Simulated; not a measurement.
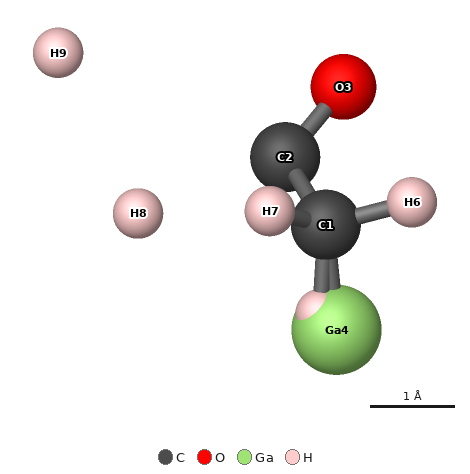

Figure 1. The structure (ball-and-stick view, seen at a tilt; atoms are numbered from 1 in the order of the input). Sticks mark near contacts. Bond lengths as drawn: C–C 1.49 Å, C–Ga 1.32 Å, C–H 1.09 Å, C–O 1.22 Å and Ga–H 0.30 Å.

## C₂H₅GaO: single-point calculation

- system: C₂H₅GaO
- method: RKS B3LYP-d3bj/pcseg-2

Some settings of this run were made unusual or wrong on purpose. The geometry comes from this level: PBE0-D4/def2-TZVP.

### The input
```yaml
crystal:
  periodic: [false, false, false]
  atoms:
    - {symbol: C, position_ang: [0.400029, 1.280671, -0.591849]}
    - {symbol: C, position_ang: [0.106172, -0.169356, -0.402958]}
    - {symbol: O, position_ang: [0.266752, -0.989713, -1.290417]}
    - {symbol: Ga, position_ang: [1.439596, 1.597267, 0.150147]}
    - {symbol: H, position_ang: [1.139596, 1.597267, 0.150147]}
    - {symbol: H, position_ang: [0.765949, 1.481593, -1.601005]}
    - {symbol: H, position_ang: [-0.507805, 1.859490, -0.395326]}
    - {symbol: H, position_ang: [0.490255, -2.079956, 1.948439]}
    - {symbol: H, position_ang: [-2.093790, -1.661609, 1.100895]}
basis:
  gaussian: {orbitals: pcseg-2, nuclear_model: gaussian}
hamiltonian: {xc: {name: B3LYP}, dispersion: d3bj}
```

Launch command:
```bash
dft run in.yaml --threads 2 --pin off --events-out ev --progress --plain --max-ram 4352MiB
```

### What the program printed
```
Functional definition: B3LYP
  name "B3LYP"
  cite "Stephens, Devlin, Chabalowski & Frisch, J. Phys. Chem. 98, 11623 (1994) doi:10.1021/j100096a001"
  cite "Becke, Phys. Rev. A 38, 3098 (1988) doi:10.1103/PhysRevA.38.3098"
  cite "Lee, Yang & Parr, Phys. Rev. B 37, 785 (1988) doi:10.1103/PhysRevB.37.785"
  cite "Vosko, Wilk & Nusair, Can. J. Phys. 58, 1200 (1980) doi:10.1139/p80-159"
  parameter a0 = 0.2
  parameter ax = 0.72
  parameter ac = 0.81
  exchange = (1 - a0 - ax)*slater_x + ax*b88_x + a0*exact_x
  correlation = (1 - ac)*vwn_rpa_c + ac*lyp_c
1131 factors; their error is unknown
mean field evaluation 1: about -56271.3268 eV, gradient 9.4e1 eV
mean field evaluation 2: about -56223.4464 eV, gradient 1.5e2 eV
mean field evaluation 4: about -56272.7604 eV, gradient 4.2e1 eV
mean field evaluation 8: about -56282.6532 eV, gradient 1.8e1 eV
mean field evaluation 16: about -56287.0887 eV, gradient 1.5e0 eV
a density is far from that of the atoms, so the factors are made again for it
1248 factors; integrals over basis functions are off by at most 8.1e-4 eV
mean field evaluation 32: about -56287.0461 eV, gradient 1.0e0 eV
mean field -56287.31747284 eV, -2068.5207642127 hartree, gradient 2.4e-5 eV, S^2 0.000000; 0 other end points of the search recorded, 0 dependent functions left out
reference -56287.31776948 eV, -2068.5207751143 hartree; 28, 28 occupied and 175, 175 virtual orbitals, 1248 factors
Total energy: -56287.60239058 eV, -2068.5312347467 hartree
```

### What the run reported

```csv
quantity,value
outcome,converged
total energy,−56287.6024 eV
mean-field energy,−56287.3178 eV
dispersion energy,−0.2846 eV
SCF solution under orbital rotations,stable
hardware,"2 threads of Arm Neoverse V2, 23 GiB of memory available, shared host"
wall time,14 s (CPU time 27 s)
peak memory,0.48 GiB
```

### Diagnosis

This input holds a deliberate fault: two atoms are placed far too close. The program still converged, but the numbers can't be taken as results for the intended system.
